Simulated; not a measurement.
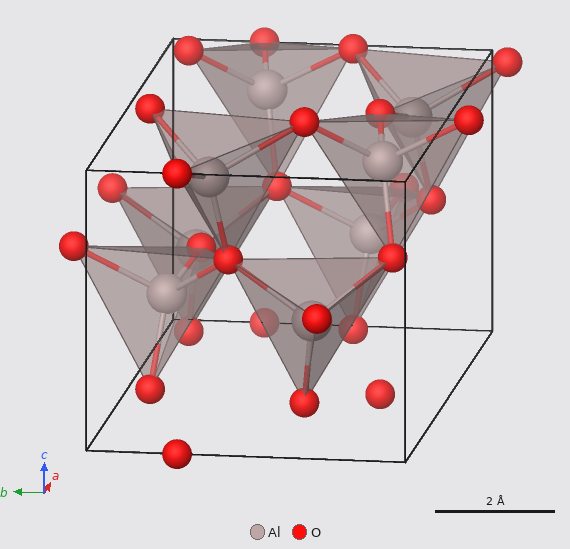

Drawn in the polyhedral manner and seen from a general direction. Atoms at the boundary of the drawn cell (a repeat of the simulation cell) (the box) are drawn once for each face, edge or corner they touch. A few atoms beyond the faces are included.

Al$_{2}$O$_{3}$, a = 9.63 Å, b = 5.47 Å, c = 4.89 Å, α = 90.00°, β = 90.00°, γ = 90.00°.

Calculation details: DFT LDA, scalar-relativistic, plane waves, PAW; E_cut = 420 eV, k-points about 0.22 Å⁻¹ apart, Gaussian smearing of 0.05 eV, no spin polarisation.

Question: What is the electronic character?

Answer: An insulator at this level, with a gap of 4.03 eV on the k-mesh (the true edges may lie between mesh points, so the gap can be somewhat smaller).

Question: What is the computed pressure?

Answer: The computed pressure is 4.2 GPa (compressed: it would expand). The stress isn't hydrostatic: its largest component is 18.6 GPa.

Its origin is a structure listed in the Materials Project. The cell was then strained or its atoms displaced on purpose. The program was used for an electronic-structure calculation on it.

At this level of theory the run's own cell isn't at rest (compressed, at 4 GPa and forces up to 6.6 eV/Å), so its distances can differ from those at equilibrium, the more so the softer the solid.

Time and hardware: the LDA single point behind this (10 atoms in its input) took 25 s of wall time on 2 threads of Arm Neoverse V1, with a peak memory of 0.58 GiB. Launch command: `dft run input.yaml --threads 2 --pin off --max-ram 5120MiB --backend cpu --events-out ev --progress --plain --runs-dir out`. The host was shared, and the program was a development build.
